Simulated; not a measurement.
# GaSe: electron bands

A single layer of GaSe with a hexagonal cell, 4.7 Å from its lowest to its highest nuclei; a = 3.770 Å in the plane. The bands below were computed with r²SCAN and spin–orbit coupling (a plane-wave cutoff of 500 eV and 12 × 12 × 1 k-points). Dots are the computed points. Zero is the top of the valence band.

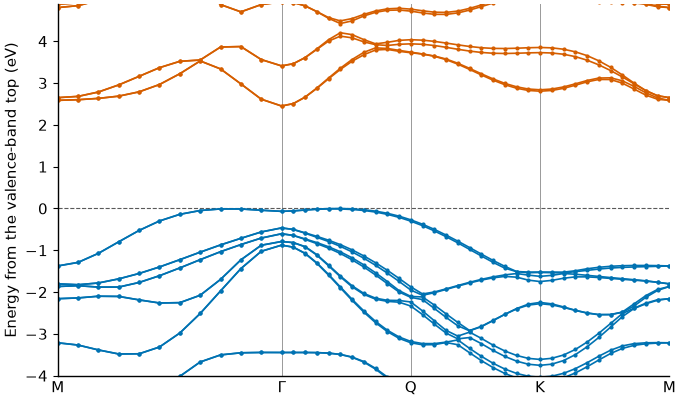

**Where on the path does the valence band peak?** Between Γ and Q (about 45 % of the way from Γ). Another maximum, between Γ and M (about 27 % of the way from Γ), lies only 11 meV lower.

**Where does the lowest empty state lie?** At Γ.

**Is the gap on this path direct, and how large is it?** Indirect, 2.45 eV; the smallest vertical gap is 2.52 eV.

Measured cost: 2.9 min on 4 threads of Arm Neoverse V1, shared host (SCF, fields at the nuclei and bands, r2SCAN, spin-orbit, GaSe, 4 atoms, k-mesh 12×12×1, cutoff 500 eV).
